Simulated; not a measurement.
# Cuts through the bands of bilayer CdCl₂ at fixed energy

Two sheets of CdCl₂, cut from the crystal (space group P4̄m2), with relaxed atoms (a = 4.077 Å in the plane). Each panel shows, at one energy, how strongly the states near the upper side of the sheet fill the zone, whose edge is drawn. Calculated with the LDA functional (a plane-wave cutoff of 420 eV and 6 × 6 × 1 k-points). Energies count from the highest filled state on the mesh of k-points.

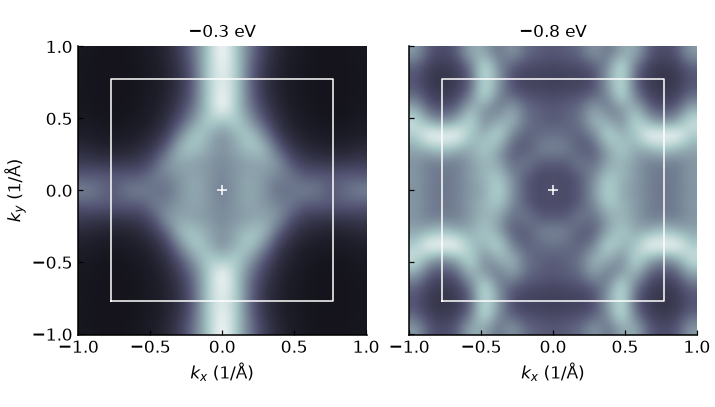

The weight is largest 0.6 1/Å from Γ for −0.3 eV and 0.8 1/Å from Γ for −0.8 eV. The two axes differ although the cell is square, since one side of the layer has a lower symmetry than its lattice.

The maps come from a grid 0.10 1/Å apart, with levels 160 meV wide and colours smoothed between the points, so contours are blurred, and faint weight can be the tail of states at nearby energies. Bright means much weight, and each panel has its own colour scale. CdCl₂ itself normally takes another structure. Spin–orbit coupling is left out.

Run times and hardware (LDA, CdCl2, 6 atoms, k-mesh 6×6×1, cutoff 420 eV), all on 4 threads of Intel Xeon at 2.60GHz (Ice Lake), shared host:

| run | wall time |
| --- | --- |
| SCF, states at listed k-points, fields at the nuclei and DOS | 16 s |
| SCF and states at listed k-points | 34 s |
